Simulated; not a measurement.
Consider NiTe.

The calculation's input:

```
crystal:
  lattice:
    - [3.6781939426, 0.0, 0.0]
    - [-1.8390969713, 3.1854093944, 0.0]
    - [0.0, 0.0, 5.4084163733]
  atoms:
    - { symbol: Ni, position: [0.0, 0.0, 0.0] }
    - { symbol: Ni, position: [0.0, 0.0, 0.5] }
    - { symbol: Te, position: [0.3333333333, 0.6666666667, 0.25] }
    - { symbol: Te, position: [0.6666666667, 0.3333333333, 0.75] }
basis:
  ecutwfc: 520.0
kpoints:
  mp_grid: { grid: [15, 15, 10] }
hamiltonian:
  xc: lda
  pseudopotentials: { kind: paw }
scf:
  occupations: { method: gaussian, width: 0.15 }
output:
  forces: true
  stress: true
  eigenvalues: true
  write_density: true
  write_potential: true
  elf: true
  volumetric_format: npy
```

Run with:

```sh
dft run input.yaml --threads 4 --pin off --max-ram 8192MiB --backend cpu --events-out ev --progress --plain --runs-dir out
```

Below, planes, directions and counts refer to the conventional cell (a = 3.68 Å, b = 3.68 Å, c = 5.41 Å, α = 90.00°, β = 90.00°, γ = 120.00°).

Space group P6₃/mmc; computed pressure about 15 GPa in this cell; computed without spin polarisation.

All numbers below come from DFT LDA, scalar-relativistic, plane waves, PAW.

Predict the valence pseudo-density and electron localisation function between the atoms.

Answer. Ni–Te (2.52 Å): ρ at the midpoint is about 0.46 e/Å³; the ELF is about 0.50 at the midpoint.

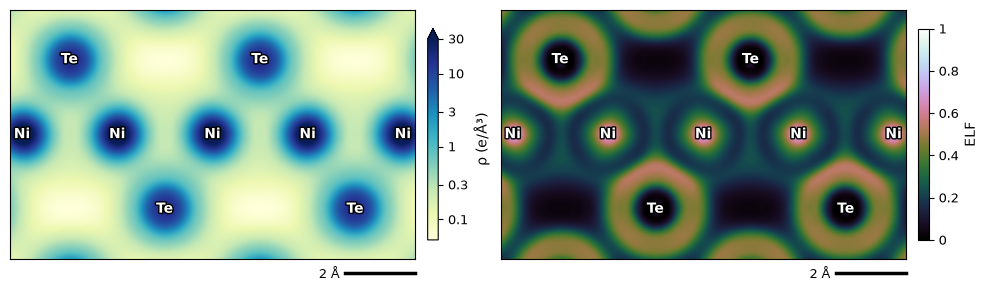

Computed valence pseudo-density and electron localisation function on the (110) plane of the conventional cell, in this order. 

Core electrons are frozen (PAW), and the valence fields are smoothed inside the atomic spheres.

Cost: the LDA single point behind this (4 atoms in its input) took 25 s of wall time on 4 threads of Arm Neoverse N1, with a peak memory of 0.68 GiB. The host was shared with other jobs. The program was a development build.
